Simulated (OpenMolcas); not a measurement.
# Ca: CASSCF and CASPT2 terms and fine-structure levels

Aim: the low terms and levels of Ca, with their order and spacing, then second-order correlation under several settings.

Method: state-averaged CASSCF and CASPT2, spin-orbit coupling by RASSI with atomic mean-field integrals. Code: OpenMolcas 26.06.

**1. The system**

- Species: Ca (calcium, Z = 20, 20 electrons)
- Basis: ANO-R1 [4s3p1d], 18 functions
- Scalar Hamiltonian: X2C, finite nucleus
- Inactive shells: 1s 2s 2p 3s 3p
- Active space: 2 electrons in 4 orbitals (4s 4p)
- Some configurations of this space: 4p², 4s 4p, 4s²
- Orbitals: optimised for the ground-state spin in each parity, averaged over the low roots

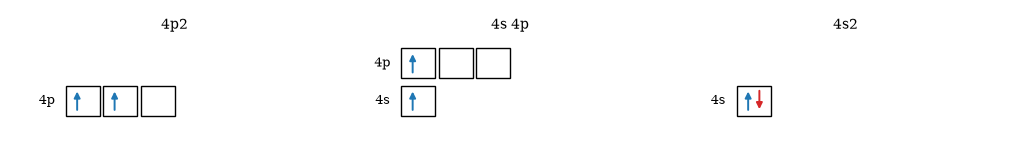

The shells outside the core, filled by Hund's rule for the drawing.

Each step is its own input file, run in one work folder so that later steps find the files of earlier ones. Labels, J, g values, rates, χT and fits are worked out afterwards by a script from the matrices that RASSI stores.

**2. Basis and integrals**

The input, a.inp:

```
&GATEWAY
Coord
1

Ca 0.0 0.0 0.0
Basis=ANO-R1
Group=XYZ
NoMove
AngMom=0.0 0.0 0.0
AMFI
&SEWARD
```

Launch:

```console
> OMP_NUM_THREADS=1 MOLCAS_MEM=2252 MOLCAS_PROJECT=a pymolcas a.inp > a.log
```

The log of the run:

```text
Basis set label: CA.ANO-R...4S3P1D.

      Electronic valence basis set:
      ------------------
      Associated Effective Charge  20.000000 au
      Associated Actual Charge     20.000000 au
      Nuclear Model: Finite nucleus - Gaussian distribution
        Gaussian exponent, Xi/bohr**(-2):  3.57222E+08

      Shell  nPrim  nBasis  Cartesian Spherical Contaminant
         s      19       4        X
         p      13       3        X
         d       6       1                 X
                  Relativistic X2C integrals
                  Atomic mean-field integrals
```

**3. Reference wave functions, singlets of even parity, 1 root**

The input, a.inp:

```
&RASSCF
FileOrb=start.orb
Symmetry=1
Spin=1
nActEl=2 0 0
Inactive=3 6
Ras2=1 3
CIRoot=1 1 1
SDav=7
CIMx=300
Iter=120 100
PrWF=0.3
OrbListing=Nothing
MaxOrb=0
Atom
>>> COPY $Project.JobIph JOB001
```

Launch:

```console
> OMP_NUM_THREADS=1 MOLCAS_MEM=2252 MOLCAS_PROJECT=a pymolcas a.inp > a.log
```

start.orb holds the contracted functions of the basis, ordered by shell, or the orbitals of the step before.

The log of the run:

```text
Wave function specifications:
      -----------------------------

      Number of closed shell electrons          18
      Number of electrons in active shells       2
      Max number of holes in RAS1 space          0
      Max nr of electrons in RAS3 space          0
      Number of inactive orbitals                9
      Number of active orbitals                  4
      Number of secondary orbitals               5
      Spin quantum number                      0.0
      State symmetry                             1
Orbital specifications:
      -----------------------

      Symmetry species                           1   2
                                                ag  au
      Frozen orbitals                            0   0
      Inactive orbitals                          3   6
      Active orbitals                            1   3
      RAS1 orbitals                              0   0
      RAS2 orbitals                              1   3
      RAS3 orbitals                              0   0
      Secondary orbitals                         5   0
      Deleted orbitals                           0   0
      Number of basis functions                  9   9
      Number of CSFs                             7
      Number of root(s) required                 1
      Iter CI   SX   CI       RASSCF       Energy    max ROT     max BLB   max BLB  Level Ln srch  Step   QN
          iter iter root      energy       change     param      element    value   shift minimum  type update
 Nr of preliminary CI iterations:   1
        1   1    3    1  -679.65689175    0.00E+00   3.77E-03    4   8 2 -9.89E-03*  0.00   0.00    SX    NO
        2   1    3    1  -679.65701596   -1.24E-04* -3.95E-04    4   8 2 -1.04E-03*  0.00   0.00    SX    NO
        3   1    2    1  -679.65701735   -1.39E-06* -4.67E-05    4   8 2 -1.11E-04*  0.00   0.00    SX    NO
        4   1    2    1  -679.65701736   -1.68E-08*  7.43E-06    4   8 2 -1.21E-05   0.00   0.00    SX    NO
        5   1    2    1  -679.65701736   -2.14E-10   1.17E-06    4   8 2 -1.34E-06   0.00   1.13    QN   YES
      Convergence after  5 iterations
        6   1    2    1  -679.65701736   -2.50E-12   1.17E-06    3   4 1 -8.00E-09   0.00   1.13    QN   YES
      Natural orbitals and occupation numbers for root  1
      sym 1:   1.818611
      sym 2:   0.060463   0.060463   0.060463
::    RASSCF root number  1 Total energy:   -679.65701736
```

**4. Reference wave functions, triplets of odd parity, 3 roots**

The input, a.inp:

```
&RASSCF
FileOrb=start.orb
Symmetry=2
Spin=3
nActEl=2 0 0
Inactive=3 6
Ras2=1 3
CIRoot=3 3 1
SDav=3
CIMx=300
Iter=120 100
PrWF=0.3
OrbListing=Nothing
MaxOrb=0
Atom
>>> COPY $Project.JobIph JOB002
```

The log of the run:

```text
Wave function specifications:
      -----------------------------

      Number of closed shell electrons          18
      Number of electrons in active shells       2
      Max number of holes in RAS1 space          0
      Max nr of electrons in RAS3 space          0
      Number of inactive orbitals                9
      Number of active orbitals                  4
      Number of secondary orbitals               5
      Spin quantum number                      1.0
      State symmetry                             2
Orbital specifications:
      -----------------------

      Symmetry species                           1   2
                                                ag  au
      Frozen orbitals                            0   0
      Inactive orbitals                          3   6
      Active orbitals                            1   3
      RAS1 orbitals                              0   0
      RAS2 orbitals                              1   3
      RAS3 orbitals                              0   0
      Secondary orbitals                         5   0
      Deleted orbitals                           0   0
      Number of basis functions                  9   9
      Number of CSFs                             3
      Number of root(s) required                 3
      Iter CI   SX   CI       RASSCF       Energy    max ROT     max BLB   max BLB  Level Ln srch  Step   QN
          iter iter root      energy       change     param      element    value   shift minimum  type update
 Nr of preliminary CI iterations:   1
        1   1    3    0  -679.59416324    0.00E+00  -2.72E-03    4   8 2  6.27E-03*  0.00   0.00    SX    NO
        2   1    3    0  -679.59422199   -5.88E-05*  2.82E-04    4   8 2  6.49E-04*  0.00   0.00    SX    NO
        3   1    2    0  -679.59422260   -6.15E-07* -2.94E-05    4   8 2  6.76E-05   0.00   0.00    SX    NO
        4   1    2    0  -679.59422261   -6.62E-09  -3.06E-06    4   8 2  7.06E-06   0.00   0.00    SX    NO
      Convergence after  4 iterations
        5   1    2    0  -679.59422261   -7.19E-11  -3.06E-06    4   8 2  7.37E-07   0.00   0.00    SX    NO
      Natural orbitals and occupation numbers for root  1
      sym 1:   1.000000
      sym 2:   0.000000   1.000000   0.000000
      Natural orbitals and occupation numbers for root  2
      sym 1:   1.000000
      sym 2:   0.000000   0.000000   1.000000
      Natural orbitals and occupation numbers for root  3
      sym 1:   1.000000
      sym 2:   1.000000  -0.000000   0.000000
::    RASSCF root number  1 Total energy:   -679.59422261
::    RASSCF root number  2 Total energy:   -679.59422261
::    RASSCF root number  3 Total energy:   -679.59422261
```

**5. State interaction with spin-orbit coupling**

The input, a.inp:

```
&RASSI
NrOfJobIphs=2 1 3
1
1 2 3
IphNames
JOB001
JOB002
EJob
SpinOrbit
DIPRint=1.0
SOCoupling=1000.0
Subsets=2
MEES
Property=10
'ANGMOM' 1 'ANGMOM' 2 'ANGMOM' 3 'MLTPL  1' 1 'MLTPL  1' 2 'MLTPL  1' 3
'AMFI' 1 'AMFI' 2 'AMFI' 3 'MLTPL  2' 6
SOProperty=3
'ANGMOM' 1 'ANGMOM' 2 'ANGMOM' 3
```

The log of the run, shortened:

```text
SPIN-FREE ENERGIES:
  (Shifted by EMIN (a.u.) =       -679.6570173626)
 SF State       Relative EMIN(au)   Rel lowest level(eV)    D:o, cm**(-1)      L_eff
     1             0.0000000000        0.0000000000              0.0000         0.0
     2             0.0627947522        1.7087322564          13781.8551         1.0
     3             0.0627947522        1.7087322564          13781.8551         1.0
     4             0.0627947522        1.7087322564          13781.8551         1.0
     Dipole printing threshold changed to   1.00000000E+00
[...]
Eigenvalues of complex Hamiltonian:
   -----------------------------------
  (Shifted by EMIN (a.u.) =       -679.6570173626)
 SO State       Relative EMIN(au)   Rel lowest level(eV)    D:o, cm**(-1)     J-value
     1             0.0000000000        0.0000000000              0.0000         0.0
     2             0.0623788716        1.6974155676          13690.5798        -0.0
     3             0.0625868119        1.7030739120          13736.2175         0.7
     4             0.0625868119        1.7030739120          13736.2175         0.9
     5             0.0625868119        1.7030739120          13736.2175         0.7
     6             0.0630026925        1.7143906008          13827.4927         1.3
     7             0.0630026925        1.7143906008          13827.4927         1.6
     8             0.0630026925        1.7143906008          13827.4927         1.9
     9             0.0630026925        1.7143906008          13827.4927         1.6
    10             0.0630026925        1.7143906008          13827.4927         1.4
Weights of the five most important spin-orbit-free states for each spin-orbit state.
[...]
```

These steps took 4.1 s in all on 1 thread, shared host.

Spin-free terms, from the roots grouped by L:

| configuration | term | E (eV) |
| --- | --- | --- |
| 4s² | ¹S | 0.0000 |
| 4s 4p | ³P° | 1.7087 |

Levels with spin-orbit coupling, from the RASSI matrices grouped by J:

```json
{"Configuration": "4s²", "Term": "¹S", "J": "0", "E (eV)": "0.0000", "g": "", "Leading %": "100"}
{"Configuration": "4s 4p", "Term": "³P°", "J": "0", "E (eV)": "1.6974", "g": "", "Leading %": "100"}
{"Configuration": "4s 4p", "Term": "³P°", "J": "1", "E (eV)": "1.7031", "g": "1.501", "Leading %": "100"}
{"Configuration": "4s 4p", "Term": "³P°", "J": "2", "E (eV)": "1.7144", "g": "1.501", "Leading %": "100"}
```

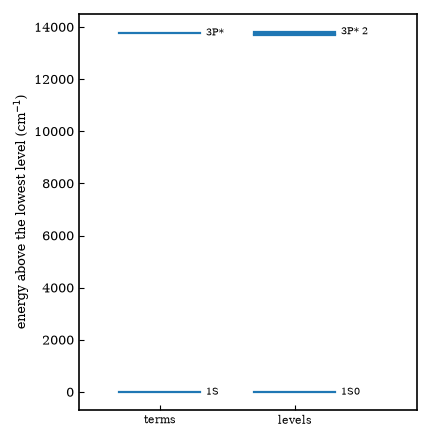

Terms (left) and the levels that spin-orbit coupling splits them into (right).

Orbitals of the lowest block:

| shell | space | energy (hartree) | mean occupation | ⟨r²⟩ (bohr²) |
| --- | --- | --- | --- | --- |
| 1s | inactive | -150.0938 | 2.000 | 0.00791 |
| 2s | inactive | -16.9469 | 2.000 | 0.154 |
| 2p | inactive | -13.6205 | 6.000 | 0.131 |
| 3s | inactive | -2.2493 | 2.000 | 1.53 |
| 3p | inactive | -1.3271 | 6.000 | 1.90 |
| 4s | RAS2 |  | 1.819 | 18.6 |
| 4p | RAS2 |  | 0.181 | 29.0 |

[end of part 1 of 2]
